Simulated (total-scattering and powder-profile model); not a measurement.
# What X-rays and neutrons weigh differently in SrSi₂

SrSi₂, tetragonal, space group I4₁/amd (No. 141), with a = 4.429 Å and c = 13.842 Å. Both functions were computed from this structure, cut at Q = 27 Å⁻¹.

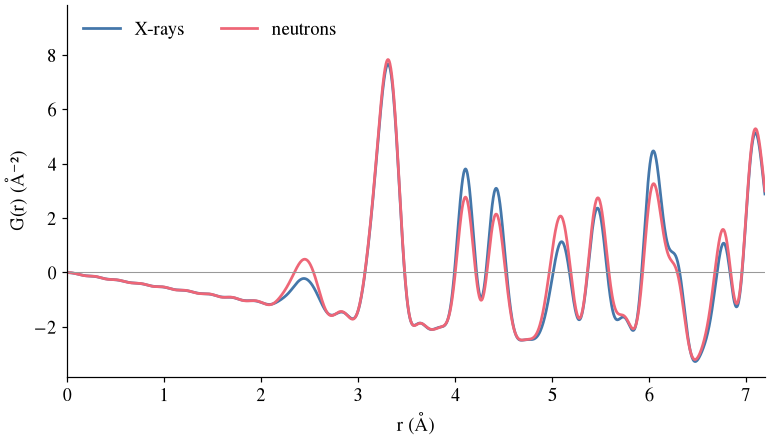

Every pair of atoms contributes at the same distance to both curves, but not with the same weight, since it counts by the product of what both atoms scatter. Sr–Sr pairs, nearest at 4.11 Å, have a weight of 2.98 with X-rays and 1.89 with neutrons (1 would be a pair of average scatterers). X-rays weigh atoms by their electrons (Sr 38 and Si 14), neutrons by nuclear scattering lengths (Sr 7.0 fm and Si 4.1 fm).
